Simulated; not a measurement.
# CoO: exchange against the Hubbard U, a fit and a prediction

How does one exchange coupling of CoO follow the Hubbard U? One row of the series is withheld as a test of the fit.

Method: PBEsol with U = 3.5 eV on Co d; plane-wave spin-polarised DFT, collinear, default PAW files, exchange couplings from one run's states.

## Step 1: The structure

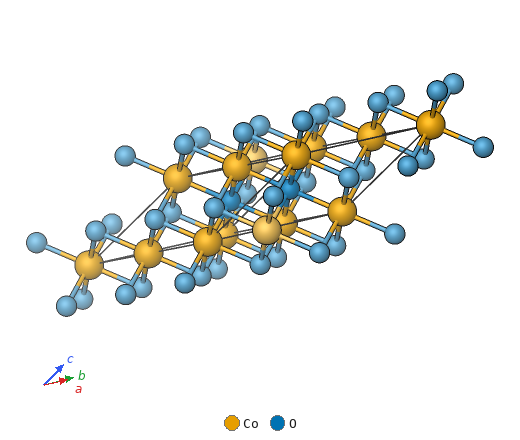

Start, viewed from a free direction; cobalt orange, oxygen blue. Some periodic images of atoms are drawn too.

## Step 2: The reference run

input.yaml reads:

```yaml
crystal:
  lattice:
    - [3.010939089, 1.7383664936, 4.8798538124]
    - [0.0, 1.7383664936, 4.8798538124]
    - [1.5054695445, -0.8691832468, 4.8798538124]
  atoms:
    - { symbol: Co, position: [0.0, 0.0, 0.0], spin: 2.5 }
    - { symbol: Co, position: [0.5, 0.0, 0.0], spin: -2.5 }
    - { symbol: O, position: [0.75, 0.5, 0.5] }
    - { symbol: O, position: [0.25, 0.5, 0.5] }
magnetization:
  spin_polarized: true
kpoints:
  mp_grid: { grid: [5, 10, 10] }
  band_path:
    path:
      - [0.0, 0.0, 0.0]
      - [0.5, 0.5, 0.5]
      - [0.5, 0.187817029, 0.812182971]
      - [0.1243659421, -0.187817029, 0.5]
      - [0.5, 0.0, 0.5]
      - [0.0, 0.0, 0.0]
      - [0.0, -0.3439085145, 0.3439085145]
    npoints: 11
hamiltonian:
  xc: pbesol
  hubbard:
    sites: [{ species: Co, l: d, u_eff: 3.5, starting_ns: occupation_matrices }]
    projectors: ortho-atomic
scf:
  occupations: { method: fermi_dirac, width: 0.05 }
  lower_state_search: "off"
output:
  write_bands: true
  eigenstates:
    nscf_kmesh: { grid: [5, 10, 10] }
    top_band: c34
    exchange_couplings: { magnetic: [{ species: Co }] }
checkpoint:
  read: ground.run
```

Started as:

```console
> dft run input.yaml --threads 4 --pin off --max-ram 8192MiB --backend cpu --events-out ev --progress --plain --runs-dir out
```

Numbers of over 12 decimals in the logs are rounded to 6 here.

What it wrote:

```text
[...]
k-point 1 ↑: bands = [... 19 lower, 11.3888, 11.5322, 12.0625, 12.1691, 15.3545, 15.8541, 16.4616, 16.5283, ... 4 higher]
  k-point 2 ↑: bands = [... 19 lower, 11.4363, 11.5491, 12.3056, 12.6278, 15.3949, 16.3455, 16.3662, 17.2232, ... 4 higher]
  k-point 140 ↓: bands = [... 19 lower, 11.7478, 11.8491, 12.1097, 12.5729, 15.5809, 16.3963, 16.4569, 20.7407, ... 4 higher]
Occupation matrices written to <dir>
[key lines of the parts left out:]
SCF converged after 17 iterations
Magnetization: 0.0000 μB (23.0000 up, 23.0000 down)
Free energy (F): -11302.929273 eV
Fermi energy:    14.030427 eV
```

It took 5.3 min on 4 threads of Arm Neoverse V1, shared host; peak memory 1.1 GiB.

The state is antiferromagnetic, the couplings are taken by the formula for constrained moments, and E = −Σ J_ij e_i·e_j over ordered pairs of unit vectors. The series follows the Co–Co pairs at 4.25 Å that are the strongest in this run. The other runs read the same saved state with another U_eff and converge it again.

## Step 3: The series

| U (eV) | J (meV) | mean-field temperature (K) | largest moment (μB) | cheapest rotation on the mesh | gap |
| --- | --- | --- | --- | --- | --- |
| 0 | -13.47 | 684 | 2.36 | negative | none |
| 2.1 | ? | ? | ? | ? | ? |
| 3.5 | -7.699 | 423 | 2.52 | not negative | open |
| 4.9 | -6.224 | 341 | 2.56 | not negative | open |

The cheapest rotation is the lowest energy of a small turn of the moments; a negative one marks a state that is not the lowest by its couplings. Wanted: J at U = 2.1 eV.

## Step 4: The fit

As a first guess: antiferromagnetic exchange by virtual hops, direct or through an anion, goes as t²/(U + Δ) in its simplest form, with a hopping t and an offset Δ that U does not change. Then 1/|J| is a straight line in U: 1/|J| = a + b U.

| x = U | y = 1/\|J\| | x − x̄ | y − ȳ | fit |
| --- | --- | --- | --- | --- |
| 0 | 0.07424 | -2.80 | -0.0474 | 0.07315 |
| 3.5 | 0.1299 | 0.700 | 0.00829 | 0.1337 |
| 4.9 | 0.1607 | 2.1 | 0.0391 | 0.1579 |

With x̄ = 2.800 and ȳ = 0.1216, least squares gives b = Σ(x − x̄)(y − ȳ)/Σ(x − x̄)² = 0.01730 and a = ȳ − b x̄ = 0.07315. At x = 2.1 the line gives y = 0.1095, so J = -9.13 meV.

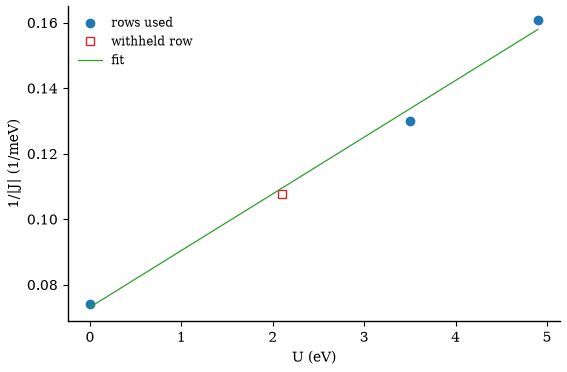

The straight-line fit, with the withheld run beside it.

## Step 5: What came out

| Item | Value |
| --- | --- |
| J predicted by the fit | -9.13 meV |
| J of the withheld run | -9.27 meV |
| mean-field temperature of the withheld run | 517 K |
| largest moment of the withheld run | 2.46 μB |
| its cheapest rotation and gap | not negative, open |

What this shows: The fit predicts -9.13 meV, and the withheld run gave -9.27 meV: a miss of 1.5 %. The line holds the rows used within 3 % of J. No offset Δ is read from this fit. In 1 of the 4 runs the program gave no Tyablikov temperature (state not lowest). Where the cheapest rotation is negative the state is not the lowest by its own couplings, or nearly so, and the mean-field temperature can be that of another order; the fit is made on J alone.

Caveats: Temperatures are mean-field values for classical spins, which lie above the model's own transition. Against total energies, these couplings put the other orders at 12 meV («antiferro q=(0,0,1/2) +−», self-consistent 10), 88 meV («ferro +», self-consistent 104) and 106 meV («antiferro q=(0,1/2,1/2) +−», self-consistent 124) a magnetic atom above «antiferro q=(1/2,1/2,1/2) +−» (free energies at a smearing of 0.05 eV; pairs out to 9.5 Å, the last 1 Å of which moves the sums by up to 0.19 meV; q in fractions of the reciprocal vectors of the smallest cell). The cell is a computed entry of a database, at its computed volume; whether it is the phase that this substance takes at low temperature was not checked, so the results belong to this structure alone. The program's own search for lower states was off in the run that this rests on.

[Logs and program files are shortened in this print: banners, set-up blocks, solver, clock and traceback lines can be left out without a mark of their own.]

[Logs are printed without paths, hosts, clocks, repeated set-up lines and the standing remarks that a program may print on its own settings, such as how far it seeks lower states.]

[Hosts, paths, dates, database ids (printed as entryN), source tags and the programs' standing remarks are cut or masked in the printed files.]

[Where a cell is said to come from a database of computed structures, the database is the Materials Project.]
